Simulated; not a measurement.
# Molecular dynamics of C$_{4}$H$_{2}$Cl$_{2}$Ge (part 1 of 2)

System: C$_{4}$H$_{2}$Cl$_{2}$Ge.
Method: RKS BLYP-d3bj/6-31G*.

The geometry comes from this level: PBE0-D4/def2-TZVP.

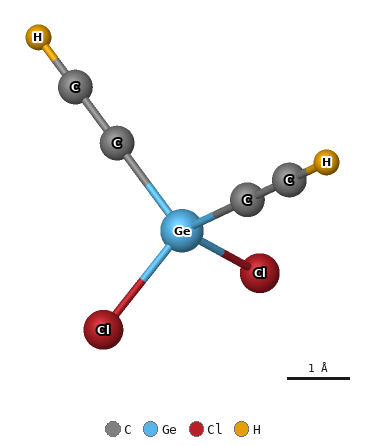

**Figure 1.** The starting structure (ball-and-stick view, seen at a tilt). Sticks mark near contacts. Bond lengths as drawn: Cl–Ge 2.13 Å, C–C 1.20 Å, C–Ge 1.88 Å and C–H 1.07 Å.

**The input**
```yaml
crystal:
  periodic: [false, false, false]
  atoms:
    - {symbol: C, position_ang: [0.636635, -2.543197, 0.676952]}
    - {symbol: C, position_ang: [0.456169, -1.508335, 0.090297]}
    - {symbol: Ge, position_ang: [0.178545, 0.106243, -0.828057]}
    - {symbol: Cl, position_ang: [-1.173729, -0.230748, -2.438841]}
    - {symbol: Cl, position_ang: [2.029757, 0.770242, -1.645972]}
    - {symbol: C, position_ang: [-0.516694, 1.446744, 0.288638]}
    - {symbol: C, position_ang: [-0.961776, 2.305897, 1.003781]}
    - {symbol: H, position_ang: [0.795979, -3.459921, 1.197857]}
    - {symbol: H, position_ang: [-1.356286, 3.066775, 1.638243]}
basis:
  gaussian: {orbitals: "6-31G*"}
hamiltonian: {xc: {name: BLYP}, dispersion: d3bj}
md: {timestep: 0.5 fs, n_steps: 20, ensemble: nve, temperature: 500, initial_velocities: maxwell_boltzmann, seed: 414}
```

Run on 4 threads of Arm Neoverse V2, 23 GiB of memory available, shared host.

Launched with:
```bash
dft run in.yaml --threads 4 --pin off --events-out ev --progress --plain --max-ram 11315MiB
```

**The program's output**
```
Functional definition: BLYP
  name "BLYP"
  cite "Becke, Phys. Rev. A 38, 3098 (1988) doi:10.1103/PhysRevA.38.3098"
  cite "Lee, Yang & Parr, Phys. Rev. B 37, 785 (1988) doi:10.1103/PhysRevB.37.785"
  parameter beta = 0.0042
  parameter a = 0.04918
  parameter b = 0.132
  parameter c = 0.2533
  parameter d = 0.349
  exchange = b88_x(beta = beta)
  correlation = lyp_c(a = a, b = b, c = c, d = d)
1541 factors; their error is unknown
mean field evaluation 1: about -85723.1411 eV, gradient 6.6e1 eV
mean field evaluation 2: about -85705.7951 eV, gradient 1.1e2 eV
mean field evaluation 4: about -85732.7556 eV, gradient 2.0e1 eV
mean field evaluation 8: about -85733.7451 eV, gradient 5.8e-2 eV
mean field evaluation 16: about -85733.6934 eV, gradient 3.8e-5 eV
mean field -85733.69337470 eV, -3150.6551191356 hartree, gradient 3.8e-5 eV, S^2 0.000000; 0 other end points of the search recorded, 0 dependent functions left out
the calculation of the forces begins
reference -85733.69375404 eV, -3150.6551330760 hartree; 46, 46 occupied and 91, 91 virtual orbitals, 1541 factors
md step     0: t =     0.00 fs  T =   500.0 K  F+E_penalty+E_count = -85734.34669800 eV  E_kin = 0.452410 eV  conserved = -85733.89428800 eV  (27 SCF iters)
these checks for a lower state are left out or cut short: starts, cluster_reference, orbital_swaps, neighbouring_geometries, increment
1541 factors; their error is unknown
mean field -85733.68149643 eV, -3150.6546826174 hartree, gradient 9.5e-6 eV, S^2 0.000000; 0 other end points of the search recorded, 0 dependent functions left out
[... from here on the field's lines of each further geometry are left out, up to the last ...]
md step     1: t =     0.50 fs  T =   487.4 K  F+E_penalty+E_count = -85734.33507210 eV  E_kin = 0.440974 eV  conserved = -85733.89409839 eV  (32 SCF iters)
md step     2: t =     1.00 fs  T =   462.5 K  F+E_penalty+E_count = -85734.31192293 eV  E_kin = 0.418445 eV  conserved = -85733.89347814 eV  (33 SCF iters)
md step     3: t =     1.50 fs  T =   435.9 K  F+E_penalty+E_count = -85734.28710134 eV  E_kin = 0.394396 eV  conserved = -85733.89270545 eV  (32 SCF iters)
md step     4: t =     2.00 fs  T =   420.3 K  F+E_penalty+E_count = -85734.27254691 eV  E_kin = 0.380324 eV  conserved = -85733.89222256 eV  (32 SCF iters)
md step     5: t =     2.50 fs  T =   423.6 K  F+E_penalty+E_count = -85734.27562691 eV  E_kin = 0.383285 eV  conserved = -85733.89234148 eV  (32 SCF iters)
md step     6: t =     3.00 fs  T =   443.8 K  F+E_penalty+E_count = -85734.29451836 eV  E_kin = 0.401520 eV  conserved = -85733.89299873 eV  (33 SCF iters)
md step     7: t =     3.50 fs  T =   470.0 K  F+E_penalty+E_count = -85734.31912075 eV  E_kin = 0.425310 eV  conserved = -85733.89381039 eV  (32 SCF iters)
md step     8: t =     4.00 fs  T =   488.9 K  F+E_penalty+E_count = -85734.33674315 eV  E_kin = 0.442380 eV  conserved = -85733.89436292 eV  (32 SCF iters)
md step     9: t =     4.50 fs  T =   490.6 K  F+E_penalty+E_count = -85734.33840103 eV  E_kin = 0.443945 eV  conserved = -85733.89445583 eV  (32 SCF iters)
md step    10: t =     5.00 fs  T =   473.0 K  F+E_penalty+E_count = -85734.32207425 eV  E_kin = 0.427937 eV  conserved = -85733.89413713 eV  (32 SCF iters)
md step    11: t =     5.50 fs  T =   440.6 K  F+E_penalty+E_count = -85734.29221709 eV  E_kin = 0.398624 eV  conserved = -85733.89359267 eV  (33 SCF iters)
md step    12: t =     6.00 fs  T =   402.3 K  F+E_penalty+E_count = -85734.25702857 eV  E_kin = 0.364005 eV  conserved = -85733.89302393 eV  (32 SCF iters)
md step    13: t =     6.50 fs  T =   367.7 K  F+E_penalty+E_count = -85734.22531595 eV  E_kin = 0.332735 eV  conserved = -85733.89258140 eV  (33 SCF iters)
md step    14: t =     7.00 fs  T =   344.5 K  F+E_penalty+E_count = -85734.20403749 eV  E_kin = 0.311685 eV  conserved = -85733.89235245 eV  (32 SCF iters)
md step    15: t =     7.50 fs  T =   336.5 K  F+E_penalty+E_count = -85734.19682095 eV  E_kin = 0.304450 eV  conserved = -85733.89237141 eV  (33 SCF iters)
md step    16: t =     8.00 fs  T =   343.4 K  F+E_penalty+E_count = -85734.20336774 eV  E_kin = 0.310739 eV  conserved = -85733.89262857 eV  (31 SCF iters)
md step    17: t =     8.50 fs  T =   360.9 K  F+E_penalty+E_count = -85734.21961550 eV  E_kin = 0.326545 eV  conserved = -85733.89307092 eV  (33 SCF iters)
md step    18: t =     9.00 fs  T =   381.4 K  F+E_penalty+E_count = -85734.23864759 eV  E_kin = 0.345053 eV  conserved = -85733.89359429 eV  (33 SCF iters)
md step    19: t =     9.50 fs  T =   396.1 K  F+E_penalty+E_count = -85734.25243280 eV  E_kin = 0.358392 eV  conserved = -85733.89404118 eV  (32 SCF iters)
the calculation of the forces begins
reference -85733.60403595 eV, -3150.6518359972 hartree; 46, 46 occupied and 91, 91 virtual orbitals, 1541 factors
1541 factors; their error is unknown
mean field evaluation 192: about -85733.6037 eV, gradient 2.2e-2 eV
mean field -85733.60365594 eV, -3150.6518220322 hartree, gradient 1.8e-5 eV, S^2 0.000000; 1 other end points of the search recorded, 0 dependent functions left out
the calculation of the forces begins
reference -85733.60403595 eV, -3150.6518359972 hartree; 46, 46 occupied and 91, 91 virtual orbitals, 1541 factors
md step    20: t =    10.00 fs  T =   398.0 K  F+E_penalty+E_count = -85734.25435916 eV  E_kin = 0.360133 eV  conserved = -85733.89422576 eV  (31 SCF iters)
```

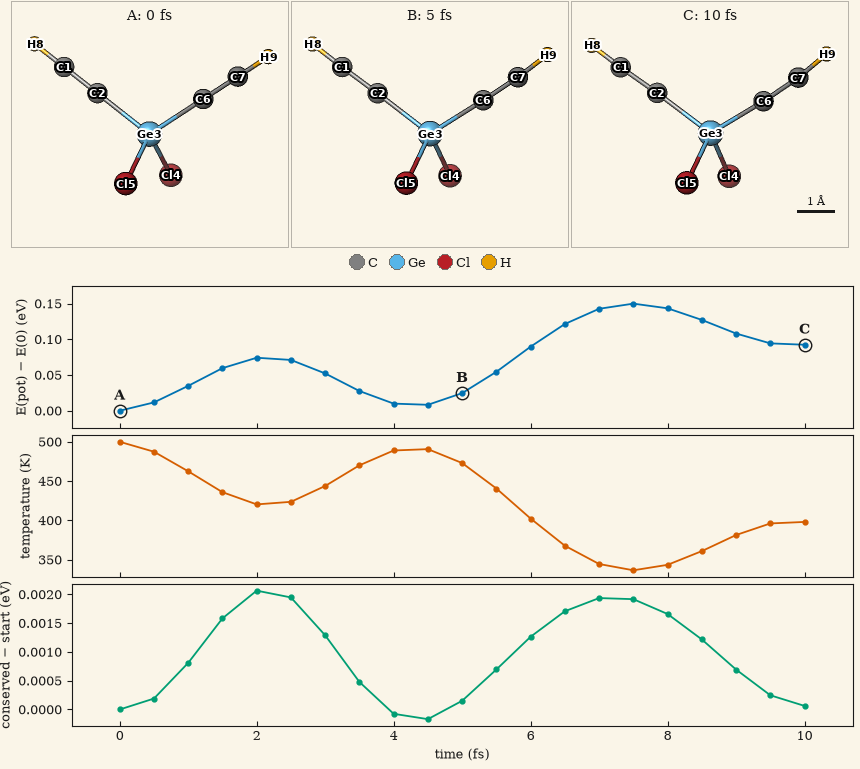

**Figure 2.** Frames of the molecular dynamics (ball-and-stick, seen at a tilt) above the curves, on which the letters mark them. The trajectory kept here has 21 frames over 10 fs. The temperature starts at 500 K, ranges from 336 to 500 K and averages 386 K over the second half. The potential energy ends 0.092 eV above its first value. The conserved quantity stays within 0.0022 eV. After an unweighted best fit of the last frame on the first, the root-mean-square displacement is 0.07 Å.

```
Total energy: -85734.25473917 eV, -3150.6757488993 hartree
Atom 0 at     0.718046    -2.603132     0.670656 Å, force    -0.780077     1.119115    -0.874279 eV/Å
Atom 1 at     0.395565    -1.571460     0.063379 Å, force     0.560760    -0.554325     0.738312 eV/Å
Atom 2 at     0.158113     0.124029    -0.804703 Å, force     0.078890    -1.569506     0.085051 eV/Å
Atom 3 at    -1.143493    -0.257681    -2.468211 Å, force    -0.565662    -0.058410    -0.524337 eV/Å
Atom 4 at     1.996672     0.774807    -1.637148 Å, force     1.116594     0.294088    -0.425403 eV/Å
Atom 5 at    -0.465592     1.487150     0.244267 Å, force    -1.045164     1.635832     1.615327 eV/Å
Atom 6 at    -0.906304     2.358773     0.999906 Å, force     0.460893    -1.050671    -0.670386 eV/Å
Atom 7 at     0.784824    -3.577347     1.117331 Å, force     0.195750    -0.003694     0.092414 eV/Å
Atom 8 at    -1.290567     3.044163     1.729210 Å, force    -0.021984     0.187571    -0.036698 eV/Å
Dipole moment:    -0.145373    -0.013474     0.627343 e Å
```

**Trajectory as extended XYZ (Å, eV, eV/Å), 21 frames, from step=0 to step=20**
```
9
Properties=species:S:1:pos:R:3:forces:R:3 step=0 time_fs=0.0 energy=-85734.34670 temperature=500.0
C     0.6366   -2.5432    0.6770    0.2491  -1.4307   0.8085
C     0.4562   -1.5083    0.0903   -0.2580   1.4697  -0.8191
Ge    0.1785    0.1062   -0.8281   -0.1673  -0.1090   0.8104
Cl   -1.1737   -0.2307   -2.4388   -0.6218  -0.1554  -0.7339
Cl    2.0298    0.7702   -1.6460    0.8485   0.3043  -0.3702
C    -0.5167    1.4467    0.2886    0.6301  -1.2246  -1.0004
C    -0.9618    2.3059    1.0038   -0.6151   1.1889   0.9853
H     0.7960   -3.4599    1.1979    0.0441  -0.2548   0.1440
H    -1.3563    3.0668    1.6382   -0.1095   0.2117   0.1754
9
Properties=species:S:1:pos:R:3:forces:R:3 step=1 time_fs=0.5 energy=-85734.33507 temperature=487.4
C     0.6413   -2.5473    0.6775    0.0824  -0.5769   0.3126
C     0.4528   -1.5112    0.0885   -0.1943   1.1760  -0.6298
Ge    0.1776    0.1073   -0.8271   -0.1652  -0.1685   0.7949
Cl   -1.1718   -0.2320   -2.4399   -0.6278  -0.1521  -0.7335
Cl    2.0275    0.7703   -1.6453    0.8749   0.3088  -0.3780
C    -0.5143    1.4494    0.2868    0.5999  -1.1909  -0.9632
C    -0.9587    2.3081    1.0030   -0.4024   0.7726   0.6516
H     0.7914   -3.4553    1.1867    0.1450  -0.7788   0.4445
H    -1.3480    3.0546    1.6357   -0.3125   0.6097   0.5009
9
Properties=species:S:1:pos:R:3:forces:R:3 step=2 time_fs=1.0 energy=-85734.31192 temperature=462.5
C     0.6461   -2.5516    0.6781   -0.0805   0.2720  -0.1742
C     0.4494   -1.5138    0.0865   -0.1195   0.8457  -0.4191
Ge    0.1766    0.1084   -0.8260   -0.1610  -0.2277   0.7712
Cl   -1.1699   -0.2333   -2.4409   -0.6328  -0.1487  -0.7323
Cl    2.0252    0.7703   -1.6446    0.9005   0.3131  -0.3857
C    -0.5118    1.4518    0.2847    0.5452  -1.1096  -0.8867
C    -0.9557    2.3105    1.0023   -0.1845   0.3496   0.3032
H     0.7873   -3.4526    1.1767    0.2316  -1.2668   0.7174
H    -1.3405    3.0439    1.6343   -0.4991   0.9723   0.8062
9
Properties=species:S:1:pos:R:3:forces:R:3 step=3 time_fs=1.5 energy=-85734.28710 temperature=435.9
C     0.6508   -2.5558    0.6787   -0.2225   1.0047  -0.5911
C     0.4459   -1.5163    0.0845   -0.0389   0.5087  -0.2042
Ge    0.1756    0.1094   -0.8250   -0.1547  -0.2879   0.7405
Cl   -1.1681   -0.2346   -2.4420   -0.6371  -0.1451  -0.7303
Cl    2.0230    0.7704   -1.6439    0.9253   0.3169  -0.3932
C    -0.5091    1.4539    0.2824    0.4728  -0.9932  -0.7813
C    -0.9528    2.3129    1.0018    0.0032  -0.0128  -0.0009
H     0.7836   -3.4529    1.1683    0.2920  -1.6360   0.9180
H    -1.3341    3.0355    1.6348   -0.6401   1.2445   1.0423
9
Properties=species:S:1:pos:R:3:forces:R:3 step=4 time_fs=2.0 energy=-85734.27255 temperature=420.3
C     0.6555   -2.5598    0.6792   -0.3307   1.5221  -0.8859
C     0.4425   -1.5187    0.0824    0.0421   0.1899   0.0004
Ge    0.1745    0.1105   -0.8239   -0.1462  -0.3502   0.7042
Cl   -1.1663   -0.2359   -2.4432   -0.6404  -0.1414  -0.7274
Cl    2.0209    0.7704   -1.6433    0.9491   0.3204  -0.4005
C    -0.5064    1.4559    0.2800    0.3889  -0.8540  -0.6570
C    -0.9498    2.3153    1.0012    0.1284  -0.2547  -0.2052
H     0.7807   -3.4571    1.1622    0.3184  -1.8105   1.0080
H    -1.3293    3.0301    1.6379   -0.7095   1.3784   1.1632
9
Properties=species:S:1:pos:R:3:forces:R:3 step=5 time_fs=2.5 energy=-85734.27563 temperature=423.6
C     0.6601   -2.5635    0.6795   -0.3999   1.7657  -1.0308
C     0.4390   -1.5210    0.0803    0.1193  -0.0931   0.1842
Ge    0.1735    0.1115   -0.8228   -0.1357  -0.4154   0.6637
Cl   -1.1645   -0.2372   -2.4444   -0.6429  -0.1376  -0.7237
Cl    2.0189    0.7706   -1.6427    0.9720   0.3235  -0.4075
C    -0.5036    1.4577    0.2775    0.2986  -0.7019  -0.5217
C    -0.9469    2.3177    1.0005    0.1719  -0.3423  -0.2742
H     0.7785   -3.4657    1.1584    0.3097  -1.7483   0.9690
H    -1.3262    3.0279    1.6437   -0.6928   1.3493   1.1409
```

Cost: the run behind this (9 atoms in its input) took 36 s of wall time on 4 threads of Arm Neoverse V2. The machine was shared, and the program was a development build.
